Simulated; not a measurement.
Run report: Na$_{3}$GdBr$_{6}$, single-point calculation (part 1 of 2)

The run: single-point calculation of Na$_{3}$GdBr$_{6}$ (10 atoms in the cell). Method and program: DFT, r2SCAN, plane waves, PAW, spin-polarised.

The structure derives from a Materials Project entry. Figures and captions count atoms from 1; the log counts them from 0 in places.

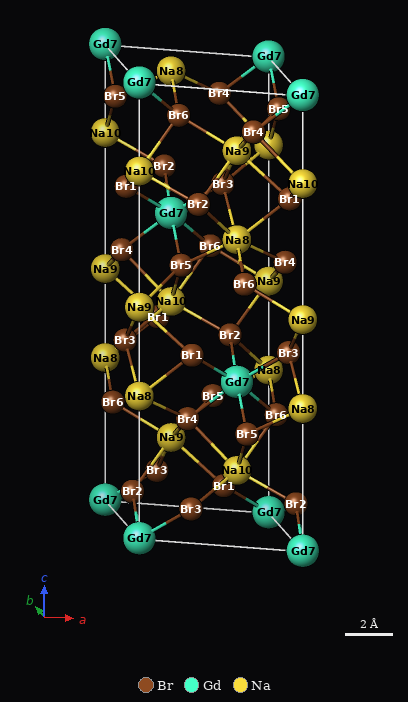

The structure (ball-and-stick view of the cell 3 times as large as that of the calculation, set on its symmetry axes, seen slightly off an axis; atoms are numbered from 1 in the order of the input). An atom can appear more than once, as a periodic image.

## Input file
```yaml
crystal:
  lattice:
    - [3.6768349392, 2.1228216419, 6.6553172805]
    - [-3.6768349392, 2.1228216419, 6.6553172805]
    - [0.0, -4.2456432838, 6.6553172805]
  atoms:
    - { symbol: Br, position: [0.7379459155, 0.1068418286, 0.3874385195] }
    - { symbol: Br, position: [0.1068418286, 0.3874385195, 0.7379459155] }
    - { symbol: Br, position: [0.3874385195, 0.7379459155, 0.1068418286] }
    - { symbol: Br, position: [0.6118705695, 0.2161967317, 0.9111437035] }
    - { symbol: Br, position: [0.9111437035, 0.6118705695, 0.2161967317] }
    - { symbol: Br, position: [0.2161967317, 0.9111437035, 0.6118705695] }
    - { symbol: Gd, position: [0.0022466447, 0.0022466447, 0.0022466447], spin: 7.67 }
    - { symbol: Na, position: [0.3142389069, 0.3142389069, 0.3142389069] }
    - { symbol: Na, position: [0.509393662, 0.509393662, 0.509393662] }
    - { symbol: Na, position: [0.807882528, 0.807882528, 0.807882528] }
basis:
  ecutwfc: 500
kpoints:
  mp_grid: { grid: [6, 6, 6] }
hamiltonian:
  xc: r2scan
scf:
  occupations: { method: gaussian, width: 0.02 }
  lower_state_search: "off"
  eigensolver: { kind: davidson }
output:
  forces: true
  eigenvalues: true
  stress: true
magnetization:
  spin_polarized: true
```

Launched with:
```bash
dft run input.yaml --threads 8 --pin off --max-ram 14336MiB --backend cpu --events-out ev --progress --plain --runs-dir out
```

## Output
```
Engine: dft, aarch64-unknown-linux-gnu
Pseudopotentials: kind: paw
Pseudopotential: Br, paw, valence charge 7, recommended cutoff 500 eV (meta_gga), Br.paw
Pseudopotential: Gd, paw, valence charge 18, recommended cutoff 500 eV (meta_gga), Gd.paw
Pseudopotential: Na, paw, valence charge 9, recommended cutoff 500 eV (meta_gga), Na.paw
Functional definition: r2SCAN
  parameter k0 = 0.174
  parameter k1 = 0.065
  parameter a1 = 4.9479
  exchange = r2scan_x(k0 = k0, k1 = k1, a1 = a1)
  correlation = r2scan_c
Crystal: 10 atoms, lattice volume = 311.679 Å³
Basis set: ecut = 500 eV, 7969 PW (Γ), exchange–correlation on 240×240×240 points (64 copies of the dense FFT grid, shifted against one another)
Bands: 58, of which v1, the nominal top of the filled ones, is band 44 counted from 1 (43 counted from 0)
Symmetry: 3 space group operations
Space group: R3 (ITA 146), of the structure as read, at distance tolerance 6.8e-5 Å
Magnetic group: BNS 146.10 (UNI 1240), of the structure as read, at distance tolerance 6.8e-5 Å
k-points: 40 of 216 (time reversal used)
Non-local potential: Br, projectors of the file, l = 0: 2, l = 1: 2, l = 2: 2
Non-local potential: Gd, projectors of the file, l = 0: 3, l = 1: 2, l = 2: 2, l = 3: 3
Non-local potential: Na, projectors of the file, l = 0: 3, l = 1: 2, l = 2: 1
PAW form: soft (Blöchl's): semilocal exchange-correlation on the pseudo side does not see the compensation charge
PAW frozen core: Br, regenerated for the run's functional (the file was generated under x = pbe(κ = 0.804, μ = 0.2195149727645171), c = pbe(β = 0.06672455060314922))
PAW frozen core: Gd, regenerated for the run's functional (the file was generated under x = pbe(κ = 0.804, μ = 0.2195149727645171), c = pbe(β = 0.06672455060314922))
PAW frozen core: Na, regenerated for the run's functional (the file was generated under x = pbe(κ = 0.804, μ = 0.2195149727645171), c = pbe(β = 0.06672455060314922))
PAW one-centre angular grid: Br, 302 points (default); XC on 160 Gauss nodes
PAW one-centre angular grid: Gd, 2702 points (default); XC on 224 Gauss nodes
PAW one-centre angular grid: Na, 302 points (default); XC on 339 of its mesh's 2595 points in the sphere
Initial density: superposition of atomic densities (chi_scale 0.1, normalization cell, long waves kept (reshape's long-wave potential 0.02 eV rms))
Starting moments: Σ|m| = 7.67 μB on 1 of 10 sites
Initial wavefunctions: pseudopotential atomic-orbital guess
Functional: x = r2scan, c = r2scan; τ floored in thin density (d = 2e-4 eV/Å³)
SCF iter   1: F=-29942.792849 eV  HF=-30607.079292 eV  |F-HF|=6.64e2  |Δ(HF+E_count)|=         —  Δρ=2.84e-1 (↑9.08e-2 ↓2.84e-1)  dr2=6.10e2  dr2_τ=1.19e0  dr2_m=3.10e1  M=0.750 μB ∫|m|=1.102 μB  β_m=0.30  ethr=1.00e-1  ⟨swp⟩=6.7  Hψ=12988  notcnv=0
preconditioner: auto → Kerker (q_TF=auto, 2.206 Å⁻¹)  [metal: Δε(μ)=0.004 eV  Ē_g=9.519 eV  σ=0.020 eV  W_gap=0.10  n_scr=58 (ndim 8)  ℏωp=15.6 eV  f_vac=0.028  D(μ)=10.05/eV (n_scr^D=70)]
spin=Collinear: Kerker preconditioning applied to the charge; magnetization (m = ρ↑ − ρ↓) channel mixes plain (no charge-response kernel on spin).
SCF iter   2: F=-29918.043019 eV  HF=-30695.583703 eV  |F-HF|=7.78e2  |Δ(HF+E_count)|=    8.85e1  Δρ=2.93e-1 (↑2.93e-1 ↓1.62e-1)  dr2=6.77e2  dr2_τ=1.27e0  dr2_m=1.36e1  M=1.739 μB ∫|m|=1.997 μB  β_m=0.30  ethr=1.00e-1  ⟨swp⟩=7.0  Hψ=13994  notcnv=0  defer=380  κ⁻¹=1.0e0(r=1)
SCF iter   3: F=-30571.347217 eV  HF=-30586.782989 eV  |F-HF|=1.54e1  |Δ(HF+E_count)|=    1.09e2  Δρ=1.48e-1 (↑8.62e-2 ↓1.48e-1)  dr2=1.13e1  dr2_τ=1.38e0  dr2_m=3.87e1  M=7.000 μB ∫|m|=7.203 μB  β_m=1.00  ethr=1.00e-1  ⟨swp⟩=4.9  Hψ=12134  notcnv=0  defer=340  κ⁻¹=1.7e-3(r=2)
SCF iter   4: F=-30585.521684 eV  HF=-30572.144962 eV  |F-HF|=1.34e1  |Δ(HF+E_count)|=    1.46e1  Δρ=3.29e-2 (↑1.03e-2 ↓3.29e-2)  dr2=2.79e0  dr2_τ=1.65e-1  dr2_m=9.69e-1  M=7.000 μB ∫|m|=7.265 μB  β_m=1.00  ethr=1.30e-2  ⟨swp⟩=4.5  Hψ=12501  notcnv=0  defer=2  κ⁻¹=1.3e-4(r=3)
SCF iter   5: F=-30586.275496 eV  HF=-30578.215555 eV  |F-HF|=8.06e0  |Δ(HF+E_count)|=    6.07e0  Δρ=8.69e-3 (↑4.96e-3 ↓8.69e-3)  dr2=7.40e-1  dr2_τ=1.58e-2  dr2_m=3.46e-2  M=7.000 μB ∫|m|=7.017 μB  β_m=1.20  ethr=3.20e-3  ⟨swp⟩=5.0  Hψ=12335  notcnv=0  defer=10
Mixer restart at iter 5: flushing history
spin-set hold released at iteration 5 (site moments contracting): the magnetisation degrees of freedom join the quasi-Newton model from the next iteration; the mixer history was flushed
SCF iter   6: F=-30587.989143 eV  HF=-30582.986230 eV  |F-HF|=5.00e0  |Δ(HF+E_count)|=    4.77e0  Δρ=9.65e-3 (↑3.21e-3 ↓9.65e-3)  dr2=4.91e-1  dr2_τ=6.36e-3  dr2_m=6.29e-2  M=7.000 μB ∫|m|=7.123 μB  β_m=1.20  ethr=8.51e-4  ⟨swp⟩=4.5  Hψ=11636  notcnv=0  defer=3  κ⁻¹=1.0e0(r=1)
SCF iter   7: F=-30588.118148 eV  HF=-30584.277853 eV  |F-HF|=3.84e0  |Δ(HF+E_count)|=    1.29e0  Δρ=5.85e-3 (↑3.85e-3 ↓5.85e-3)  dr2=3.92e-1  dr2_τ=2.98e-3  dr2_m=4.99e-3  M=7.000 μB ∫|m|=7.139 μB  β_m=1.20  ethr=5.64e-4  ⟨swp⟩=3.0  Hψ=9481  notcnv=0  κ⁻¹=1.7e-2(r=2)
SCF iter   8: F=-30588.306503 eV  HF=-30586.190784 eV  |F-HF|=2.12e0  |Δ(HF+E_count)|=    1.91e0  Δρ=4.78e-3 (↑3.15e-3 ↓4.78e-3)  dr2=2.73e-1  dr2_τ=3.42e-3  dr2_m=3.66e-3  M=7.000 μB ∫|m|=7.145 μB  β_m=1.20  ethr=4.50e-4  ⟨swp⟩=3.1  Hψ=9639  notcnv=0  defer=2  κ⁻¹=3.6e-3(r=3)
iter 9 solved again at ethr=2.65e-5 eV; its pass at ethr=3.14e-4 eV (dr2=2.31e-2 eV) is discarded
SCF iter   9: F=-30588.442039 eV  HF=-30587.416298 eV  |F-HF|=1.03e0  |Δ(HF+E_count)|=    1.23e0  Δρ=1.77e-3 (↑1.00e-3 ↓1.77e-3)  dr2=2.30e-2  dr2_τ=1.95e-3  dr2_m=1.22e-3  M=7.000 μB ∫|m|=7.163 μB  β_m=1.20  ethr=2.65e-5  ⟨swp⟩=2.7  Hψ=24132  notcnv=0  defer=6  κ⁻¹=5.8e-4(r=4)
preconditioner: auto → Resta (q_TF=auto, 2.206 Å⁻¹)  ε∞=3.3  [insulator: Δε(μ)=4.037 eV  Ē_g=10.395 eV  σ=0.020 eV  W_gap=1.00  n_scr=58 (ndim 8)  ℏωp=15.6 eV  f_vac=0.071  D(μ)=0.00/eV (n_scr^D=0)  ε∞_Penn≈3.3]
spin=Collinear: Resta preconditioning applied to the charge; magnetization (m = ρ↑ − ρ↓) channel mixes plain (no charge-response kernel on spin).
SCF iter  10: F=-30588.463866 eV  HF=-30587.566869 eV  |F-HF|=8.97e-1  |Δ(HF+E_count)|=   1.51e-1  Δρ=1.41e-3 (↑1.37e-3 ↓1.41e-3)  dr2=1.93e-2  dr2_τ=1.19e-3  dr2_m=3.74e-4  M=7.000 μB ∫|m|=7.150 μB  β_m=1.20  ethr=2.65e-5  ⟨swp⟩=3.8  Hψ=10952  notcnv=0  defer=6  κ⁻¹=5.8e-4(r=5)
SCF iter  11: F=-30588.511181 eV  HF=-30588.070706 eV  |F-HF|=4.40e-1  |Δ(HF+E_count)|=   5.04e-1  Δρ=1.41e-3 (↑1.01e-3 ↓1.41e-3)  dr2=1.64e-2  dr2_τ=4.82e-4  dr2_m=2.66e-4  M=7.000 μB ∫|m|=7.148 μB  β_m=1.20  ethr=2.22e-5  ⟨swp⟩=4.5  Hψ=11491  notcnv=0  defer=6  κ⁻¹=5.4e-4(r=6)
SCF iter  12: F=-30588.549026 eV  HF=-30588.546254 eV  |F-HF|=2.77e-3  |Δ(HF+E_count)|=   4.76e-1  Δρ=1.16e-3 (↑2.59e-4 ↓1.16e-3)  dr2=8.72e-3  dr2_τ=8.19e-6  dr2_m=6.60e-4  M=7.000 μB ∫|m|=7.147 μB  β_m=1.20  ethr=1.88e-5  ⟨swp⟩=5.5  Hψ=13842  notcnv=0  defer=13  κ⁻¹=2.7e-5(r=7)
SCF iter  13: F=-30588.552059 eV  HF=-30588.551548 eV  |F-HF|=5.11e-4  |Δ(HF+E_count)|=   5.29e-3  Δρ=4.99e-4 (↑1.42e-4 ↓4.99e-4)  dr2=1.83e-3  dr2_τ=5.25e-6  dr2_m=1.30e-4  M=7.000 μB ∫|m|=7.148 μB  β_m=1.20  ethr=1.00e-5  ⟨swp⟩=3.0  Hψ=9771  notcnv=0  κ⁻¹=1.4e-5(r=8)
SCF iter  14: F=-30588.552870 eV  HF=-30588.552576 eV  |F-HF|=2.94e-4  |Δ(HF+E_count)|=   1.03e-3  Δρ=6.91e-5 (↑6.73e-5 ↓6.91e-5)  dr2=7.07e-5  dr2_τ=1.23e-6  dr2_m=6.61e-7  M=7.000 μB ∫|m|=7.146 μB  β_m=1.20  ethr=2.11e-6  ⟨swp⟩=3.2  Hψ=9776  notcnv=0  defer=1  κ⁻¹=4.1e-5(r=8)
SCF iter  15: F=-30588.552952 eV  HF=-30588.552832 eV  |F-HF|=1.19e-4  |Δ(HF+E_count)|=   2.57e-4  Δρ=4.80e-5 (↑3.11e-5 ↓4.80e-5)  dr2=2.01e-5  dr2_τ=1.34e-6  dr2_m=7.99e-7  M=7.000 μB ∫|m|=7.145 μB  β_m=1.20  ethr=8.13e-8  ⟨swp⟩=4.0  Hψ=10866  notcnv=0  κ⁻¹=1.5e-5(r=8)
SCF iter  16: F=-30588.552977 eV  HF=-30588.552980 eV  |F-HF|=2.76e-6  |Δ(HF+E_count)|=   1.48e-4  Δρ=2.82e-5 (↑2.82e-5 ↓2.31e-5)  dr2=6.40e-6  dr2_τ=2.18e-7  dr2_m=9.76e-8  M=7.000 μB ∫|m|=7.146 μB  β_m=1.20  ethr=2.32e-8  ⟨swp⟩=4.0  Hψ=11322  notcnv=0  κ⁻¹=7.2e-6(r=8)
SCF iter  17: F=-30588.552976 eV  HF=-30588.552950 eV  |F-HF|=2.59e-5  |Δ(HF+E_count)|=   2.97e-5  Δρ=1.39e-5 (↑1.09e-5 ↓1.39e-5)  dr2=2.13e-6  dr2_τ=2.81e-8  dr2_m=2.07e-8  M=7.000 μB ∫|m|=7.146 μB  β_m=1.20  ethr=7.35e-9  ⟨swp⟩=3.0  Hψ=8631  notcnv=0  κ⁻¹=6.5e-5(r=8)
SCF iter  18: F=-30588.552978 eV  HF=-30588.552977 eV  |F-HF|=1.29e-6  |Δ(HF+E_count)|=   2.64e-5  Δρ=5.82e-6 (↑5.82e-6 ↓4.78e-6)  dr2=2.78e-7  dr2_τ=3.98e-9  dr2_m=1.39e-8  M=7.000 μB ∫|m|=7.146 μB  β_m=1.20  ethr=2.45e-9  ⟨swp⟩=3.5  Hψ=9934  notcnv=0  κ⁻¹=4.7e-5(r=8)
SCF iter  19: F=-30588.552978 eV  HF=-30588.552976 eV  |F-HF|=2.27e-6  |Δ(HF+E_count)|=   1.14e-6  Δρ=3.51e-6 (↑2.41e-6 ↓3.51e-6)  dr2=7.48e-8  dr2_τ=5.85e-9  dr2_m=3.79e-9  M=7.000 μB ∫|m|=7.146 μB  β_m=1.20  ethr=3.19e-10  ⟨swp⟩=4.0  Hψ=10982  notcnv=0  κ⁻¹=5.0e-6(r=8)
SCF iter  20: F=-30588.552978 eV  HF=-30588.552977 eV  |F-HF|=1.40e-6  |Δ(HF+E_count)|=   1.04e-6  Δρ=2.29e-6 (↑1.33e-6 ↓2.29e-6)  dr2=3.41e-8  dr2_τ=2.87e-9  dr2_m=2.27e-9  M=7.000 μB ∫|m|=7.146 μB  β_m=1.20  ethr=8.60e-11  ⟨swp⟩=3.7  Hψ=9852  notcnv=0  κ⁻¹=1.7e-6(r=8)
SCF iter  21: F=-30588.552978 eV  HF=-30588.552978 eV  |F-HF|=5.33e-8  |Δ(HF+E_count)|=   1.51e-6  Δρ=9.13e-7 (↑9.13e-7 ↓6.74e-7)  dr2=7.14e-9  dr2_τ=1.27e-10  dr2_m=3.68e-10  M=7.000 μB ∫|m|=7.146 μB  β_m=1.20  ethr=3.92e-11  ⟨swp⟩=4.4  Hψ=11414  notcnv=0  κ⁻¹=1.2e-6(r=8)
SCF iter  22: F=-30588.552978 eV  HF=-30588.552978 eV  |F-HF|=2.65e-8  |Δ(HF+E_count)|=   7.99e-8  Δρ=3.94e-7 (↑3.94e-7 ↓3.58e-7)  dr2=1.65e-9  dr2_τ=8.96e-11  dr2_m=8.97e-11  M=7.000 μB ∫|m|=7.146 μB  β_m=1.20  ethr=8.20e-12  ⟨swp⟩=4.0  Hψ=10659  notcnv=0  κ⁻¹=2.4e-5(r=8)
SCF iter  23: F=-30588.552978 eV  HF=-30588.552978 eV  |F-HF|=8.13e-9  |Δ(HF+E_count)|=   3.15e-8  Δρ=2.44e-7 (↑2.44e-7 ↓1.86e-7)  dr2=3.53e-10  dr2_τ=4.96e-11  dr2_m=4.69e-11  M=7.000 μB ∫|m|=7.146 μB  ethr=1.90e-12  ⟨swp⟩=3.6  Hψ=10751  notcnv=0
the search or the solves at the SCF's close seem to have found levels that the self-consistency loop had missed (the run counts 1). By its estimate they hold under 1e-12 electrons; where the run keeps them, the occupations were computed again with them
SCF 1 converged in 23 iterations: F = -30588.552978 eV  dr2 = 3.53e-10
  Residual-converged pass: ⟨swp⟩=1.0  Hψ=4962  notcnv=0  max |occ|·‖R‖ = 6.6e-6 eV (tolerance 6.7e-6 eV)  dr2=3.53e-10  dr2_τ=4.96e-11  dr2_m=4.69e-11  dr2_onsite=6.69e-8  max |Δocc| = 0.0e0
  greatest PAW one-centre occupation: 1.000 electrons in one spin orbital (limit 2), on the Na atom at site 7 (counted from 0), in its partial waves of l = 0
```

The run behind this (10 atoms in its input) took 2.6 min of wall time on 8 threads of Arm Neoverse V1, with a peak memory of 2.7 GiB. The host was shared, and the program was a development build.
